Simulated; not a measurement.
# How phonons limit the conductivity of Zr

Zirconium (Zr) in the hexagonal space group P6₃/mmc, a = 3.235 Å and c = 5.164 Å. Computed with PBE: phonons by linear response on 3 × 3 × 2 wavevectors and couplings interpolated to an 18 × 18 × 8 mesh, at the computed lattice constants.

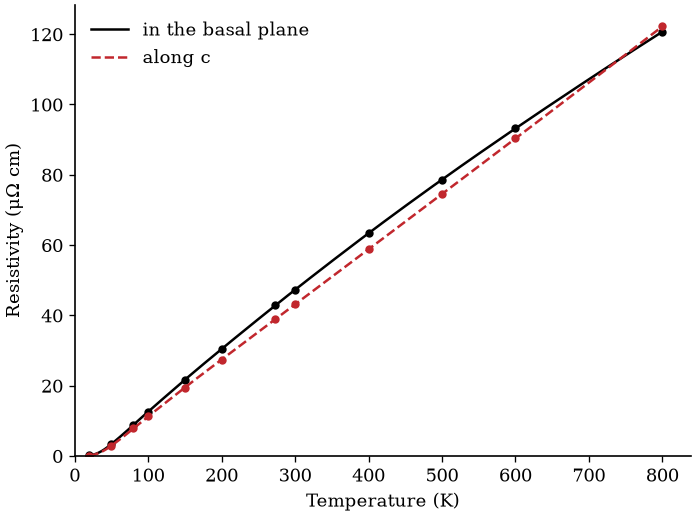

At 300 K scattering by phonons gives 47.3 μΩ cm in the basal plane and 43.1 μΩ cm along c. Above room temperature the resistivity in the basal plane rises as T to the power 0.96, almost in proportion to T. Between the two finest meshes of electron states the mean over directions at 300 K still changes by 10 %. Impurities, defects and surfaces, which add to the resistivity of a real sample, are left out.

Measured cost: 2.4 min on 4 threads of Intel Xeon Platinum 8488C (Sapphire Rapids), shared host (DFPT phonons and electron-phonon coupling, PBE, Zr, 2 atoms, k-mesh 9×9×6, cutoff 420 eV, q-mesh 3×3×2, dense mesh 18×18×8).
